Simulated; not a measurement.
# BNHS (quartet): one geometry, many settings at a displaced geometry (v1)

Aim: run BNHS (quartet) at one geometry under a spread of methods and options, and see what each costs and gives.

Method: the settings change from run to run; program: unnamed code, Gaussian basis.

32 further runs of the same task are left out: 6 for a known fault of the program, 14 that didn't finish, 12 set aside as unsound or not needed. Runs told in other sessions of the task aren't counted.

**1. The system**

The geometry is a PBE0/def2-TZVP stationary point (not a proven minimum) with its atoms shifted at random (size 0.040 Å).

4 atoms, charge 0, spin multiplicity 4.

Atoms are counted from 1 here; the program's logs count them from 0.

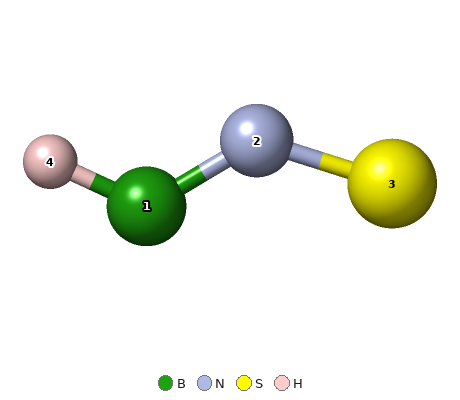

The structure; boron green, nitrogen light blue, sulfur yellow, hydrogen pink; atoms are numbered from 1 in the order of the file.

**2. CISD/6-31G**

Contents of in.yaml:

```yaml
crystal:
  periodic: [false, false, false]
  atoms:
    - {symbol: B, position_ang: [-0.024935, -0.369701, 1.763183]}
    - {symbol: N, position_ang: [-0.025768, 0.387764, 0.568129]}
    - {symbol: S, position_ang: [0.022196, -0.047687, -0.931680]}
    - {symbol: H, position_ang: [-0.080581, 0.093880, 2.832430]}
basis:
  gaussian: {orbitals: 6-31G}
magnetization: {spin_polarized: false, initial_magnetization: 3}
correlation: {active_space: {ras: {orbitals: [6, 3, 17], electrons: 15, max_holes: 2, max_particles: 2}, fixed_orbitals: true}}
scf: {lower_state_search: off}
```

Command:

```sh
> dft run in.yaml --threads 1 --pin off --events-out ev --progress --plain --max-ram 2393MiB
```

The log of the run:

```text
Functional definition: HF
  name "HF"
  cite "Fock, Z. Phys. 61, 126 (1930) doi:10.1007/BF01340294"
  parent pbe
  exchange = exact_x
  correlation = 0
these checks for a lower state are left out or cut short: stability, starts, cluster_reference, orbital_swaps, neighbouring_geometries, increment
430 factors; integrals over basis functions are off by at most 2.5e-4 eV
mean field evaluation 1: about -12979.0973 eV, gradient 1.8e1 eV
mean field evaluation 2: about -12979.2074 eV, gradient 1.8e1 eV
mean field evaluation 4: about -12980.6924 eV, gradient 3.8e0 eV
mean field evaluation 8: about -12980.7627 eV, gradient 4.6e-1 eV
mean field evaluation 16: about -12980.7674 eV, gradient 2.0e-4 eV
mean field -12980.76743636 eV, -477.0344046061 hartree, gradient 3.8e-6 eV, S^2 3.750000; 0 other end points of the search recorded, 0 dependent functions left out
reference -12980.76743636 eV, -477.0344046061 hartree; 16, 13 occupied and 17, 20 virtual orbitals, 430 factors
state -12986.13220327 eV, -477.2315561536 hartree
Total energy: -12986.13220327 eV, -477.2315561536 hartree
Checks for a lower state left out: stability, starts, cluster_reference, orbital_swaps, neighbouring_geometries, increment
```

Run time: 3.6 s. Hardware: 1 thread of AMD EPYC 7B13, shared host.

From the report: 137,458 determinants.

**3. CCSD on ROHF/cc-pVDZ**

Changes to in.yaml since step 2:

```diff
@@ -8,5 +8,4 @@
 basis:
-  gaussian: {orbitals: 6-31G}
+  gaussian: {orbitals: cc-pVDZ}
 magnetization: {spin_polarized: false, initial_magnetization: 3}
-correlation: {active_space: {ras: {orbitals: [6, 3, 17], electrons: 15, max_holes: 2, max_particles: 2}, fixed_orbitals: true}}
-scf: {lower_state_search: off}
+correlation: {method: ccsd, electrons: valence}
```

Same command.

The log of the run (excerpt; [...] marks lines left out):

```text
Functional definition: HF
  name "HF"
  cite "Fock, Z. Phys. 61, 126 (1930) doi:10.1007/BF01340294"
  parent pbe
[...]
505 factors; integrals over basis functions are off by at most 1.2e-3 eV
[...]
mean field -12983.58879068 eV, -477.1380874648 hartree, gradient 5.7e-6 eV, S^2 3.750000; 7 other end points of the search recorded, 0 dependent functions left out
[...]
determinant -12983.58879068 eV, -477.1380874648 hartree, with singles and doubles -12993.56313072 eV, -477.5046377004 hartree
determinant -12981.08005869 eV, -477.0458932648 hartree, with singles and doubles -12991.23909016 eV, -477.4192307851 hartree
determinant -12980.75375468 eV, -477.0339018134 hartree, with singles and doubles -12989.82836757 eV, -477.3673876864 hartree
determinant -12980.70864684 eV, -477.0322441310 hartree, with singles and doubles -12989.64635175 eV, -477.3606987281 hartree
7 core orbitals not correlated: weight in the atoms' cores, before any rotation towards them, 1.000 or more for the frozen orbitals, at most 0.000 for the correlated occupied ones
reference -12983.58879068 eV, -477.1380874648 hartree; 9, 6 occupied and 35, 38 virtual orbitals, 505 factors
second order -9.26661339 eV of doubles, -0.19663810 eV of singles
cycle   1  -9.97335015 eV  change    9.9e-4 eV  update   1.6e-3
[...]
cycle   8  -9.97394562 eV  change    3.0e-6 eV  update   5.2e-6
Total energy: -12993.56273629 eV, -477.5046232056 hartree
```

Run time: 4.3 s. Hardware: 1 thread of AMD EPYC 7B13, shared host.

From the report: correlation -9.9739 eV; T1 0.025; largest double amplitude 0.07.

**4. BCCD on ROHF/def2-SVP**

Changes to in.yaml since step 3:

```diff
@@ -8,4 +8,4 @@
 basis:
-  gaussian: {orbitals: cc-pVDZ}
+  gaussian: {orbitals: def2-SVP}
 magnetization: {spin_polarized: false, initial_magnetization: 3}
-correlation: {method: ccsd, electrons: valence}
+correlation: {method: bccd, electrons: valence}
```

The command is unchanged.

The log of the run (excerpt; [...] marks lines left out):

```text
Functional definition: HF
  name "HF"
  cite "Fock, Z. Phys. 61, 126 (1930) doi:10.1007/BF01340294"
  parent pbe
[...]
497 factors; integrals over basis functions are off by at most 1.1e-3 eV
[...]
mean field -12978.28350304 eV, -476.9431217402 hartree, gradient 2.8e-6 eV, S^2 3.750000; 5 other end points of the search recorded, 0 dependent functions left out
[...]
determinant -12978.28350304 eV, -476.9431217402 hartree, with singles and doubles -12988.20029312 eV, -477.3075570538 hartree
determinant -12975.74215938 eV, -476.8497290833 hartree, with singles and doubles -12985.84015797 eV, -477.2208236867 hartree
7 core orbitals not correlated: weight in the atoms' cores, before any rotation towards them, 1.000 or more for the frozen orbitals, at most 0.000 for the correlated occupied ones
reference -12978.28350304 eV, -476.9431217402 hartree; 9, 6 occupied and 35, 38 virtual orbitals, 497 factors
second order -9.22679880 eV of doubles, -0.18924240 eV of singles
cycle   1  -9.90207566 eV  change    1.5e-2 eV  update   1.2e-2
[...]
cycle  10  -9.90587855 eV  change   -3.0e-6 eV  update   9.2e-6
Total energy: -12988.18938159 eV, -477.3071560624 hartree
```

Wall time 4.1 s (1 thread of AMD EPYC 7B13, shared host).

From the report: correlation -9.9059 eV; largest double amplitude 0.07.

**5. BCCD/cc-pVDZ**

Changes to in.yaml since step 4:

```diff
@@ -8,4 +8,6 @@
 basis:
-  gaussian: {orbitals: def2-SVP}
+  gaussian: {orbitals: cc-pVDZ}
 magnetization: {spin_polarized: false, initial_magnetization: 3}
-correlation: {method: bccd, electrons: valence}
+hamiltonian: {xc: {name: r2SCAN}}
+correlation: {method: bccd, electrons: outside_noble_gas}
+output: {forces: true}
```

Same command.

The log of the run (excerpt; [...] marks lines left out):

```text
Functional definition: r2SCAN
  name "r2SCAN"
  cite "Furness, Kaplan, Ning, Perdew & Sun, J. Phys. Chem. Lett. 11, 8208 (2020) doi:10.1021/acs.jpclett.0c02405"
  cite "Furness, Kaplan, Ning, Perdew & Sun, J. Phys. Chem. Lett. 11, 9248 (2020) doi:10.1021/acs.jpclett.0c03077"
  parent r2scan
[...]
505 factors; integrals over basis functions are off by at most 1.2e-3 eV
[...]
mean field -13012.36472763 eV, -478.1955836429 hartree, gradient 5.4e-6 eV, S^2 3.750000; 0 other end points of the search recorded, 0 dependent functions left out
[...]
7 core orbitals not correlated: weight in the atoms' cores, before any rotation towards them, 1.000 or more for the frozen orbitals, at most 0.000 for the correlated occupied ones
reference -12983.20124629 eV, -477.1238454714 hartree; 9, 6 occupied and 35, 38 virtual orbitals, 505 factors
second order -9.71891980 eV of doubles, -0.43591104 eV of singles
cycle   1  -9.90496014 eV  change    2.5e-1 eV  update   9.0e-2
[...]
cycle  14  -10.29452380 eV  change   -1.9e-7 eV  update   1.6e-6
[...]
Total energy: -12993.49577010 eV, -477.5021622433 hartree
Atom 0 at    -0.024935    -0.369701     1.763183 Å, force     0.058994    -1.099819    -0.607778 eV/Å
Atom 1 at    -0.025768     0.387764     0.568129 Å, force    -0.041171     0.850491    -0.088637 eV/Å
Atom 2 at     0.022196    -0.047687    -0.931680 Å, force     0.025945    -0.277679    -0.280565 eV/Å
Atom 3 at    -0.080581     0.093880     2.832430 Å, force    -0.043768     0.527008     0.976980 eV/Å
Dipole moment:     0.006426     0.021927    -0.345010 e Å
```

It took 11 s on 1 thread of AMD EPYC 7B13, shared host; peak memory 0.27 GiB.

From the report: correlation -10.2945 eV; largest double amplitude 0.07.

**6. BCCD on ROHF/6-31G**

Changes to in.yaml since step 5:

```diff
@@ -8,6 +8,7 @@
 basis:
-  gaussian: {orbitals: cc-pVDZ}
+  gaussian: {orbitals: 6-31G}
 magnetization: {spin_polarized: false, initial_magnetization: 3}
-hamiltonian: {xc: {name: r2SCAN}}
-correlation: {method: bccd, electrons: outside_noble_gas}
+correlation: {method: bccd, electrons: all}
+accuracy: high
+scf: {omitted_lower_state_checks: [cluster_reference]}
 output: {forces: true}
```

Launched as before.

The log of the run (excerpt; [...] marks lines left out):

```text
Functional definition: HF
  name "HF"
  cite "Fock, Z. Phys. 61, 126 (1930) doi:10.1007/BF01340294"
  parent pbe
[...]
781 factors; integrals over basis functions are off by at most 4.4e-9 eV
[...]
mean field -12980.76772589 eV, -477.0344152462 hartree, gradient 2.8e-8 eV, S^2 3.750000; 4 other end points of the search recorded, 0 dependent functions left out
reference -12980.76772589 eV, -477.0344152462 hartree; 16, 13 occupied and 17, 20 virtual orbitals, 781 factors
second order -5.54425244 eV of doubles, -0.13685111 eV of singles
cycle   1  -5.65135021 eV  change    3.3e-2 eV  update   8.0e-2
[...]
cycle  28  -5.93490343 eV  change  -1.8e-10 eV  update   1.8e-9
[...]
Total energy: -12986.70262933 eV, -477.2525189245 hartree
Atom 0 at    -0.024935    -0.369701     1.763183 Å, force     0.031376    -0.956487     0.263773 eV/Å
Atom 1 at    -0.025768     0.387764     0.568129 Å, force    -0.136062     1.573519     3.104343 eV/Å
Atom 2 at     0.022196    -0.047687    -0.931680 Å, force     0.138028    -1.042032    -4.182382 eV/Å
Atom 3 at    -0.080581     0.093880     2.832430 Å, force    -0.033342     0.425000     0.814267 eV/Å
Dipole moment:     0.007699    -0.064863    -0.241179 e Å
Checks for a lower state left out: cluster_reference
```

Run time: 14 s. Hardware: 1 thread of AMD EPYC 7B13, shared host; peak memory 0.27 GiB.

From the report: correlation -5.9349 eV; largest double amplitude 0.09.

**7. All runs side by side**

Where basis and cores are those of an earlier UCCSDT(Q)/cc-pVDZ run (-12994.0150 eV), and the records show the same count of frozen orbitals and kind of state, the miss against it is given; a blank cell means that this couldn't be shown.

```csv
level,correlated,functions,energy (eV),from UCCSDT(Q) (meV),time
CISD/6-31G,valence,33,-12986.1322,,3.6 s
CCSD on ROHF/cc-pVDZ,valence,51,-12993.5627,452.2,4.3 s
BCCD on ROHF/def2-SVP,valence,51,-12988.1894,,4.1 s
BCCD/cc-pVDZ (on r2SCAN orbitals),outside noble gas,51,-12993.4958,519.2,11 s
BCCD on ROHF/6-31G,all,33,-12986.7026,,14 s
```

**8. What came out**

| quantity | value |
| --- | --- |
| runs | 5 |
| quickest | CISD/6-31G, 3.6 s |
| slowest | BCCD on ROHF/6-31G, 14 s |

**Reading.** Total energies in different bases, with other cores or another treatment of relativity can't be set against each other. BCCD on ROHF/6-31G took 4 times as long as CISD/6-31G; the jobs differ in more than the method. Among the correlated runs with a miss given, it spans +452 to +519 meV. Cores frozen from Kohn-Sham orbitals shift the total energy.
